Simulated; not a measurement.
# Si₂ (singlet): from Hartree-Fock to the top rungs at distance Si1–Si2 = 2.800 Å, cc-pVDZ

Aim: climb from Hartree-Fock through coupled cluster and multireference methods for Si₂ (singlet) at one geometry and basis, and see what each rung misses.

Computed with an electronic-structure code, Gaussian basis. Level: cc-pVDZ, core rule «outside noble gas», up to 10 orbitals frozen.

To be run: UHF; CCSD(T) on RHF; CCSD(T) on UHF; BCCD(T) on RHF; CISD; CCSDT(Q) on RHF; CCSDT(Q) on UHF; CCSDTQ on RHF; CASSCF and MRCISD+Q, 2 electrons in 2 orbitals; CASSCF and NEVPT2, 2 electrons in 2 orbitals; CASSCF and MRCISD+Q, 8 electrons in 8 orbitals; CASSCF and NEVPT2, 8 electrons in 8 orbitals.

25 further runs of the same task are left out: 1 for a known fault of the program, 16 that didn't finish, 8 set aside as unsound or not needed.

**1. What is computed**

The geometry derives from a PBE0/def2-TZVP stationary point (not a proven minimum). One bond is set to the value named and the two fragments are kept rigid.

2 atoms, charge 0, spin multiplicity 1.

Atoms are counted from 1 here; the program's logs count them from 0.

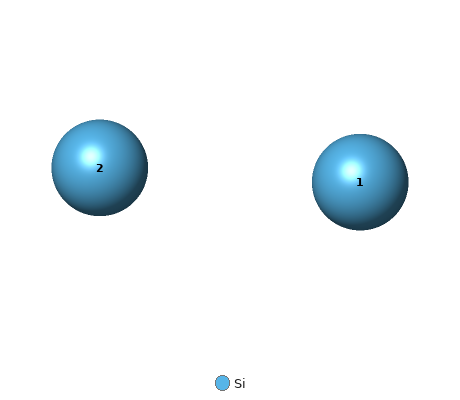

The structure; silicon blue; atoms are numbered from 1 in the order of the file.

As a file:

```
Si    0.00000    0.00000    0.00000
Si    0.00000    0.00000    2.80000
```

In the tables R marks a restricted determinant and U an unrestricted one; 'pair' is the active space of 2 electrons in 2 orbitals; 'valence' is the active space of 8 electrons in 8 orbitals; energies count from the table's Hartree-Fock row.

**2. UHF**

Contents of in.yaml:

```yaml
crystal:
  periodic: [false, false, false]
  atoms:
    - {symbol: Si, position_ang: [0.000000, 0.000000, 0.000000]}
    - {symbol: Si, position_ang: [0.000000, 0.000000, 2.800000]}
basis:
  gaussian: {orbitals: cc-pVDZ}
magnetization: {spin_polarized: true, initial_magnetization: 0}
hamiltonian: {xc: hf}
output: {orbitals: {seedname: orbitals}}
```

Started as:

```console
$ dft run in.yaml --threads 1 --pin off --events-out ev --progress --plain --max-ram 2393MiB
```

Log:

```text
Functional definition: HF
  name "HF"
  cite "Fock, Z. Phys. 61, 126 (1930) doi:10.1007/BF01340294"
  parent pbe
  exchange = exact_x
  correlation = 0
370 factors; integrals over basis functions are off by at most 1.3e-3 eV
mean field evaluation 1: about -15718.9953 eV, gradient 3.0e0 eV
mean field evaluation 2: about -15719.0435 eV, gradient 3.2e0 eV
mean field evaluation 4: about -15719.2415 eV, gradient 1.9e-1 eV
mean field evaluation 8: about -15719.2444 eV, gradient 1.2e-5 eV
mean field evaluation 16: about -15719.3491 eV, gradient 7.5e-1 eV
mean field evaluation 32: about -15720.7009 eV, gradient 2.0e-5 eV
mean field evaluation 64: about -15719.9664 eV, gradient 1.9e-1 eV
mean field evaluation 96: about -15718.0793 eV, gradient 1.0e1 eV
mean field evaluation 128: about -15720.2921 eV, gradient 2.8e0 eV
mean field evaluation 160: about -15720.6208 eV, gradient 2.5e-1 eV
mean field evaluation 192: about -15719.6671 eV, gradient 4.9e0 eV
mean field evaluation 224: about -15720.5347 eV, gradient 5.9e-1 eV
mean field evaluation 256: about -15720.5885 eV, gradient 1.3e-1 eV
mean field evaluation 288: about -15720.6177 eV, gradient 7.8e-1 eV
mean field evaluation 320: about -15720.5603 eV, gradient 4.6e-1 eV
mean field evaluation 352: about -15719.6690 eV, gradient 2.3e0 eV
mean field evaluation 384: about -15719.2433 eV, gradient 2.6e-1 eV
mean field evaluation 416: about -15720.1870 eV, gradient 6.6e-2 eV
mean field evaluation 448: about -15719.5529 eV, gradient 1.4e0 eV
mean field evaluation 480: about -15720.6186 eV, gradient 1.8e0 eV
mean field -15720.70094012 eV, -577.7251036756 hartree, gradient 4.3e-6 eV, S^2 1.834560; 14 other end points of the search recorded, 0 dependent functions left out
reference -15720.70094012 eV, -577.7251036756 hartree; 14, 14 occupied and 22, 22 virtual orbitals, 370 factors
Total energy: -15720.70094012 eV, -577.7251036756 hartree
```

Run time: 2 s. Hardware: 1 thread of Arm Neoverse V1, shared host.

From the report: ⟨S²⟩ of the determinant 1.835 (pure singlet: 0.00). The determinant is far from a pure spin state, so its energy mixes those of several spin states (harmless only where they are near-degenerate, as at dissociation).

The unrestricted solution breaks the spin symmetry, so the restricted determinant is unstable here.

**3. CCSD(T) on RHF**

Contents of in.yaml:

```yaml
crystal:
  periodic: [false, false, false]
  atoms:
    - {symbol: Si, position_ang: [0.000000, 0.000000, 0.000000]}
    - {symbol: Si, position_ang: [0.000000, 0.000000, 2.800000]}
basis:
  gaussian: {orbitals: cc-pVDZ}
magnetization: {spin_polarized: false}
correlation: {method: ccsd_t, electrons: outside_noble_gas}
```

Launched as before.

Log (excerpt; [...] marks lines left out):

```text
Functional definition: HF
  name "HF"
  cite "Fock, Z. Phys. 61, 126 (1930) doi:10.1007/BF01340294"
  parent pbe
[...]
370 factors; integrals over basis functions are off by at most 1.3e-3 eV
[...]
mean field -15719.24439622 eV, -577.6715766746 hartree, gradient 8.4e-7 eV, S^2 0.000000; 3 other end points of the search recorded, 0 dependent functions left out; unrestricted orbitals would lower it
[...]
determinant -15719.24439622 eV, -577.6715766746 hartree, with singles and doubles -15724.61074715 eV, -577.8687864336 hartree
determinant -15717.12818316 eV, -577.5938072789 hartree, with singles and doubles -15723.45705985 eV, -577.8263892077 hartree
[...]
unrestricted determinant -15720.70094012 eV, -577.7251036756 hartree, S^2 1.8346
10 core orbitals not correlated: weight in the atoms' cores, before any rotation towards them, 1.000 or more for the frozen orbitals, at most 0.000 for the correlated occupied ones
reference -15719.24439622 eV, -577.6715766746 hartree; 4, 4 occupied and 22, 22 virtual orbitals, 370 factors
second order -4.39281783 eV of doubles, -0.00000000 eV of singles
cycle   1  -4.86500224 eV  change   -5.6e-1 eV  update   1.1e-1
[...]
cycle  14  -5.36635603 eV  change   -6.0e-7 eV  update   7.8e-6
perturbative correction -0.38012089 eV, -0.0139691852 hartree
WARN: these amplitudes may be one of several solutions (largest doubles amplitude 0.29, level shift 0.30 eV)
Total energy: -15724.99087315 eV, -577.8827558065 hartree
```

Wall time 2.7 s (1 thread of Arm Neoverse V1, shared host).

From the report: correlation -5.7465 eV; T1 0.026; largest double amplitude 0.29. The report flags that the cluster equations may have other roots.

**4. CCSD(T) on UHF**

in.yaml, as its differences from that of step 3:

```diff
@@ -7,3 +7,3 @@
   gaussian: {orbitals: cc-pVDZ}
-magnetization: {spin_polarized: false}
+magnetization: {spin_polarized: true, initial_magnetization: 0}
 correlation: {method: ccsd_t, electrons: outside_noble_gas}
```

Launched as before.

Log (excerpt; [...] marks lines left out):

```text
Functional definition: HF
  name "HF"
  cite "Fock, Z. Phys. 61, 126 (1930) doi:10.1007/BF01340294"
  parent pbe
[...]
370 factors; integrals over basis functions are off by at most 1.3e-3 eV
[...]
mean field -15720.70094012 eV, -577.7251036756 hartree, gradient 3.9e-6 eV, S^2 1.834559; 35 other end points of the search recorded, 0 dependent functions left out
determinant -15720.70094012 eV, -577.7251036756 hartree, with singles and doubles -15724.61529789 eV, -577.8689536705 hartree
determinant -15720.59057353 eV, -577.7210477783 hartree, with singles and doubles -15724.78872377 eV, -577.8753269540 hartree
determinant -15720.52793598 eV, -577.7187458908 hartree, with singles and doubles -15724.40805653 eV, -577.8613376911 hartree
determinant -15719.97172735 eV, -577.6983056005 hartree, with singles and doubles -15723.75314644 eV, -577.8372701890 hartree
[...]
determinant -15720.52793598 eV, -577.7187458908 hartree, with singles and doubles -15724.42872326 eV, -577.8620971791 hartree
determinant -15719.95751409 eV, -577.6977832728 hartree, with singles and doubles -15724.83859482 eV, -577.8771596811 hartree
10 core orbitals not correlated: weight in the atoms' cores, before any rotation towards them, 1.000 or more for the frozen orbitals, at most 0.000 for the correlated occupied ones
reference -15719.95751409 eV, -577.6977832728 hartree; 4, 4 occupied and 22, 22 virtual orbitals, 370 factors
second order -4.04931635 eV of doubles, -0.00000000 eV of singles
cycle   1  -4.52998234 eV  change   -5.6e-1 eV  update   9.7e-2
[...]
cycle  14  -4.88108280 eV  change   -1.8e-6 eV  update   1.7e-6
perturbative correction -0.35590026 eV, -0.0130790934 hartree
WARN: the results are in doubt because among natural orbitals full CI differs from the method by +0.218 eV
Total energy: -15725.19449715 eV, -577.8902388506 hartree
In doubt: among natural orbitals full CI differs from the method by +0.218 eV
```

Run time: 12 s. Hardware: 1 thread of Arm Neoverse V1, shared host.

From the report: ⟨S²⟩ of the determinant 1.013 (pure singlet: 0.00); correlation -5.2370 eV; T1 0.022; largest double amplitude 0.20. The determinant is far from a pure spin state, so its energy mixes those of several spin states (harmless only where they are near-degenerate, as at dissociation). Mind the lines of doubt at the end of the log.

**5. BCCD(T) on RHF**

Contents of in.yaml:

```yaml
crystal:
  periodic: [false, false, false]
  atoms:
    - {symbol: Si, position_ang: [0.000000, 0.000000, 0.000000]}
    - {symbol: Si, position_ang: [0.000000, 0.000000, 2.800000]}
basis:
  gaussian: {orbitals: cc-pVDZ}
magnetization: {spin_polarized: false}
correlation: {method: bccd_t, electrons: outside_noble_gas}
```

Same command.

Log (excerpt; [...] marks lines left out):

```text
Functional definition: HF
  name "HF"
  cite "Fock, Z. Phys. 61, 126 (1930) doi:10.1007/BF01340294"
  parent pbe
[...]
370 factors; integrals over basis functions are off by at most 1.3e-3 eV
[...]
mean field -15719.24439622 eV, -577.6715766746 hartree, gradient 8.4e-7 eV, S^2 0.000000; 3 other end points of the search recorded, 0 dependent functions left out; unrestricted orbitals would lower it
[...]
determinant -15719.24439622 eV, -577.6715766746 hartree, with singles and doubles -15724.61074715 eV, -577.8687864336 hartree
determinant -15717.12818316 eV, -577.5938072789 hartree, with singles and doubles -15723.45705985 eV, -577.8263892077 hartree
[...]
unrestricted determinant -15720.70094012 eV, -577.7251036756 hartree, S^2 1.8346
10 core orbitals not correlated: weight in the atoms' cores, before any rotation towards them, 1.000 or more for the frozen orbitals, at most 0.000 for the correlated occupied ones
reference -15719.24439622 eV, -577.6715766746 hartree; 4, 4 occupied and 22, 22 virtual orbitals, 370 factors
second order -4.39281783 eV of doubles, -0.00000000 eV of singles
cycle   1  -4.89096990 eV  change   -5.9e-1 eV  update   1.1e-1
[...]
cycle  14  -5.34217507 eV  change   -1.3e-6 eV  update   9.4e-6
perturbative correction -0.40238323 eV, -0.0147873109 hartree
WARN: these amplitudes may be one of several solutions (largest doubles amplitude 0.29, level shift 0.30 eV)
Total energy: -15724.98895452 eV, -577.8826852983 hartree
```

Run time: 2.7 s. Hardware: 1 thread of Arm Neoverse V1, shared host.

From the report: correlation -5.7446 eV; largest double amplitude 0.29. The report flags that the cluster equations may have other roots.

**6. CISD**

in.yaml, as its differences from that of step 5:

```diff
@@ -7,3 +7,2 @@
   gaussian: {orbitals: cc-pVDZ}
-magnetization: {spin_polarized: false}
-correlation: {method: bccd_t, electrons: outside_noble_gas}
+correlation: {active_space: {ras: {orbitals: [4, 0, 22], electrons: 8, max_holes: 2, max_particles: 2}, fixed_orbitals: true}}
```

The command is unchanged.

Log:

```text
Functional definition: HF
  name "HF"
  cite "Fock, Z. Phys. 61, 126 (1930) doi:10.1007/BF01340294"
  parent pbe
  exchange = exact_x
  correlation = 0
370 factors; integrals over basis functions are off by at most 1.3e-3 eV
mean field evaluation 1: about -15719.0528 eV, gradient 4.4e0 eV
mean field evaluation 2: about -15719.0535 eV, gradient 4.4e0 eV
mean field evaluation 4: about -15719.2442 eV, gradient 2.2e-1 eV
mean field evaluation 8: about -15719.2444 eV, gradient 3.2e-4 eV
mean field evaluation 16: about -15719.2444 eV, gradient 1.8e-6 eV
mean field -15719.24439622 eV, -577.6715766746 hartree, gradient 8.4e-7 eV, S^2 0.000000; 2 other end points of the search recorded, 0 dependent functions left out
reference -15719.24439622 eV, -577.6715766746 hartree; 14, 14 occupied and 22, 22 virtual orbitals, 370 factors
state -15724.03317379 eV, -577.8475610042 hartree
Total energy: -15724.03317379 eV, -577.8475610042 hartree
```

Wall time 0.84 s (1 thread of Arm Neoverse V1, shared host).

From the report: 1,475 determinants.

**7. CCSDT(Q) on RHF**

Contents of in.yaml:

```yaml
crystal:
  periodic: [false, false, false]
  atoms:
    - {symbol: Si, position_ang: [0.000000, 0.000000, 0.000000]}
    - {symbol: Si, position_ang: [0.000000, 0.000000, 2.800000]}
basis:
  gaussian: {orbitals: cc-pVDZ}
magnetization: {spin_polarized: false}
correlation: {method: ccsdt_q, electrons: outside_noble_gas}
```

Launched as before.

Log (excerpt; [...] marks lines left out):

```text
Functional definition: HF
  name "HF"
  cite "Fock, Z. Phys. 61, 126 (1930) doi:10.1007/BF01340294"
  parent pbe
[...]
660 factors; integrals over basis functions are off by at most 2.3e-7 eV
[...]
mean field -15719.24439066 eV, -577.6715764702 hartree, gradient 1.9e-6 eV, S^2 0.000000; 3 other end points of the search recorded, 0 dependent functions left out; unrestricted orbitals would lower it
[...]
determinant -15719.24439066 eV, -577.6715764702 hartree, with singles and doubles -15724.61075877 eV, -577.8687868607 hartree
determinant -15717.12823413 eV, -577.5938091522 hartree, with singles and doubles -15723.45706963 eV, -577.8263895668 hartree
[...]
unrestricted determinant -15720.70095796 eV, -577.7251043311 hartree, S^2 1.8345
10 core orbitals not correlated: weight in the atoms' cores, before any rotation towards them, 1.000 or more for the frozen orbitals, at most 0.000 for the correlated occupied ones
reference -15719.24439066 eV, -577.6715764702 hartree; 4, 4 occupied and 22, 22 virtual orbitals, 660 factors
second order -4.39287036 eV of doubles, -0.00000000 eV of singles
cycle   1  -4.86502224 eV  change   -5.6e-1 eV  update   1.3e-1
[...]
cycle  32  -5.79367972 eV  change    3.7e-7 eV  update   6.2e-7
perturbative correction -0.06950208 eV, -0.0025541542 hartree
WARN: these amplitudes may be one of several solutions (largest doubles amplitude 0.35, level shift 0.30 eV)
Total energy: -15725.10757246 eV, -577.8870444271 hartree
```

It took 4.6 s on 1 thread of Arm Neoverse V1, shared host.

From the report: correlation -5.8632 eV; T1 0.027; largest double amplitude 0.35. The report flags that the cluster equations may have other roots.

**8. CCSDT(Q) on UHF**

in.yaml, as its differences from that of step 7:

```diff
@@ -7,3 +7,3 @@
   gaussian: {orbitals: cc-pVDZ}
-magnetization: {spin_polarized: false}
+magnetization: {spin_polarized: true, initial_magnetization: 0}
 correlation: {method: ccsdt_q, electrons: outside_noble_gas}
```

Launched as before.

Log (excerpt; [...] marks lines left out):

```text
Functional definition: HF
  name "HF"
  cite "Fock, Z. Phys. 61, 126 (1930) doi:10.1007/BF01340294"
  parent pbe
[...]
660 factors; integrals over basis functions are off by at most 2.3e-7 eV
[...]
mean field -15720.70095796 eV, -577.7251043312 hartree, gradient 2.2e-6 eV, S^2 1.834564; 34 other end points of the search recorded, 0 dependent functions left out
determinant -15720.70095796 eV, -577.7251043312 hartree, with singles and doubles -15724.61532137 eV, -577.8689545332 hartree
determinant -15720.59058691 eV, -577.7210482698 hartree, with singles and doubles -15724.78874964 eV, -577.8753279046 hartree
determinant -15720.52795508 eV, -577.7187465927 hartree, with singles and doubles -15724.40808273 eV, -577.8613386538 hartree
determinant -15719.97174408 eV, -577.6983062153 hartree, with singles and doubles -15723.75316563 eV, -577.8372708942 hartree
[...]
determinant -15720.52795508 eV, -577.7187465927 hartree, with singles and doubles -15724.42875037 eV, -577.8620981754 hartree
determinant -15719.95754565 eV, -577.6977844327 hartree, with singles and doubles -15724.83862663 eV, -577.8771608500 hartree
10 core orbitals not correlated: weight in the atoms' cores, before any rotation towards them, 1.000 or more for the frozen orbitals, at most 0.000 for the correlated occupied ones
reference -15719.95754565 eV, -577.6977844327 hartree; 4, 4 occupied and 22, 22 virtual orbitals, 660 factors
second order -4.04931849 eV of doubles, -0.00000000 eV of singles
cycle   1  -4.52998490 eV  change   -5.6e-1 eV  update   1.2e-1
[...]
cycle  27  -5.36033849 eV  change    3.9e-7 eV  update   1.4e-7
perturbative correction -0.09165262 eV, -0.0033681716 hartree
WARN: the results are in doubt because among natural orbitals full CI differs from the method by +0.388 eV
Total energy: -15725.40953675 eV, -577.8981414103 hartree
In doubt: among natural orbitals full CI differs from the method by +0.388 eV
```

Wall time 21 s (1 thread of Arm Neoverse V1, shared host).

From the report: ⟨S²⟩ of the determinant 1.013 (pure singlet: 0.00); correlation -5.4520 eV; T1 0.023; largest double amplitude 0.48. The determinant is far from a pure spin state, so its energy mixes those of several spin states (harmless only where they are near-degenerate, as at dissociation). Mind the lines of doubt at the end of the log.

**9. CCSDTQ on RHF**

Contents of in.yaml:

```yaml
crystal:
  periodic: [false, false, false]
  atoms:
    - {symbol: Si, position_ang: [0.000000, 0.000000, 0.000000]}
    - {symbol: Si, position_ang: [0.000000, 0.000000, 2.800000]}
basis:
  gaussian: {orbitals: cc-pVDZ}
magnetization: {spin_polarized: false}
correlation: {method: ccsdtq, electrons: outside_noble_gas}
```

The command is unchanged.

Log (excerpt; [...] marks lines left out):

```text
Functional definition: HF
  name "HF"
  cite "Fock, Z. Phys. 61, 126 (1930) doi:10.1007/BF01340294"
  parent pbe
[...]
660 factors; integrals over basis functions are off by at most 2.3e-7 eV
[...]
mean field -15719.24439066 eV, -577.6715764702 hartree, gradient 1.9e-6 eV, S^2 0.000000; 3 other end points of the search recorded, 0 dependent functions left out; unrestricted orbitals would lower it
[...]
determinant -15719.24439066 eV, -577.6715764702 hartree, with singles and doubles -15724.61075877 eV, -577.8687868607 hartree
determinant -15717.12823413 eV, -577.5938091522 hartree, with singles and doubles -15723.45706963 eV, -577.8263895668 hartree
[...]
unrestricted determinant -15720.70095796 eV, -577.7251043311 hartree, S^2 1.8345
10 core orbitals not correlated: weight in the atoms' cores, before any rotation towards them, 1.000 or more for the frozen orbitals, at most 0.000 for the correlated occupied ones
reference -15719.24439066 eV, -577.6715764702 hartree; 4, 4 occupied and 22, 22 virtual orbitals, 660 factors
second order -4.39287036 eV of doubles, -0.00000000 eV of singles
cycle   1  -4.86502224 eV  change   -5.6e-1 eV  update   1.3e-1
[...]
cycle  43  -5.90259425 eV  change    1.8e-7 eV  update   7.6e-7
WARN: these amplitudes may be one of several solutions (largest doubles amplitude 0.85, level shift 0.30 eV)
Total energy: -15725.14698491 eV, -577.8884928081 hartree
```

Run time: 55 s. Hardware: 1 thread of Arm Neoverse V1, shared host; peak memory 0.25 GiB.

From the report: correlation -5.9026 eV; T1 0.026; largest double amplitude 0.85. The report flags that the cluster equations may have other roots.

**10. CASSCF and MRCISD+Q, 2 electrons in 2 orbitals**

in.yaml, as its differences from that of step 9:

```diff
@@ -7,3 +7,2 @@
   gaussian: {orbitals: cc-pVDZ}
-magnetization: {spin_polarized: false}
-correlation: {method: ccsdtq, electrons: outside_noble_gas}
+correlation: {method: fic_mrcisd_q, electrons: outside_noble_gas, active_space: {window: {electrons: 2, orbitals: 2}}}
```

The command is unchanged.

Log (excerpt; [...] marks lines left out):

```text
Functional definition: HF
  name "HF"
  cite "Fock, Z. Phys. 61, 126 (1930) doi:10.1007/BF01340294"
  parent pbe
[...]
370 factors; integrals over basis functions are off by at most 1.3e-3 eV
[...]
mean field -15719.24439622 eV, -577.6715766746 hartree, gradient 8.4e-7 eV, S^2 0.000000; 2 other end points of the search recorded, 0 dependent functions left out; unrestricted orbitals would lower it
reference -15719.24439622 eV, -577.6715766746 hartree; 14, 14 occupied and 22, 22 virtual orbitals, 370 factors
state -15720.40115912 eV, -577.7140869271 hartree
contracted CI cycle   1: correlation 0.00000000 eV, 0.0000000000 hartree, residual 1.16e1 eV
contracted CI cycle   2: correlation -3.87746645 eV, -0.1424942640 hartree, residual 2.22e0 eV
contracted CI cycle   3: correlation -4.04019402 eV, -0.1484743917 hartree, residual 7.43e-1 eV
contracted CI cycle   4: correlation -4.05874638 eV, -0.1491561784 hartree, residual 2.53e-1 eV
contracted CI cycle   5: correlation -4.06091421 eV, -0.1492358447 hartree, residual 8.02e-2 eV
contracted CI cycle   6: correlation -4.06117611 eV, -0.1492454694 hartree, residual 3.95e-2 eV
contracted CI cycle   7: correlation -4.06126343 eV, -0.1492486783 hartree, residual 2.59e-2 eV
contracted CI cycle   8: correlation -4.06129384 eV, -0.1492497958 hartree, residual 1.22e-2 eV
contracted CI cycle   9: correlation -4.06130035 eV, -0.1492500349 hartree, residual 6.01e-3 eV
contracted CI cycle  10: correlation -4.06130229 eV, -0.1492501062 hartree, residual 3.57e-3 eV
contracted CI cycle  11: correlation -4.06130285 eV, -0.1492501268 hartree, residual 1.79e-3 eV
contracted CI cycle  12: correlation -4.06130298 eV, -0.1492501315 hartree, residual 7.98e-4 eV
state -15720.40115912 eV, -577.7140869271 hartree; corrected -15725.06084514 eV, -577.8853272298 hartree
Total energy: -15725.06084514 eV, -577.8853272298 hartree
```

Run time: 0.78 s. Hardware: 1 thread of Arm Neoverse V1, shared host.

From the report: 2 determinants; active occupations 1.62, 0.38.

[end of part 1 of 2]
